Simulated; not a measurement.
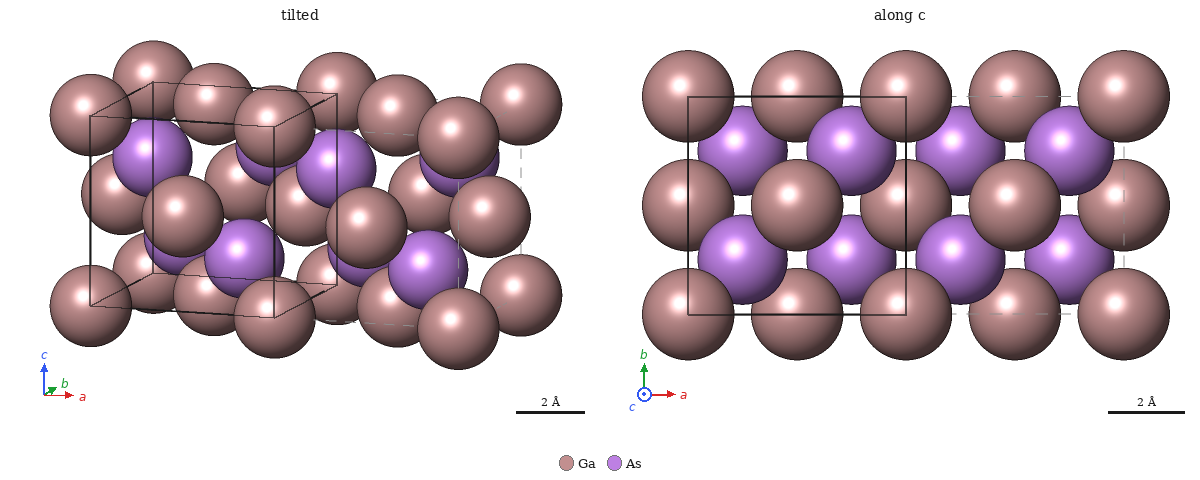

Structure drawing (space-filling), viewed slightly off an axis and along the c axis. Shown are 2×1×1 repeats of the conventional unit cell, one of them outlined in solid lines.

Notes on the structure:

The material is GaAs. The structure has F-43m (No. 216) symmetry and a face-centred cubic lattice. It belongs to the family called zinc blende (sphalerite type). One cell contains 4 Ga, 4 As, 8 atoms in all. Around each Ga lie four As in a tetrahedral arrangement at about 2.5 Å. Each As atom has four Ga in a tetrahedral arrangement at about 2.5 Å around it.

The cell started as a structure as deposited in the Crystallography Open Database. Earlier steps of the study, as a rule a relaxation of our own, may have changed the cell and positions, so they can lie some per cent off the listed ones. A calculation with the program used it as input.

Timing: the run behind this (2 atoms in its input, 2 SCF iterations) took 14 s on one thread of Arm Neoverse V2, with a peak memory of 0.44 GiB. The host was shared, so the time is rough. The program was a development build.
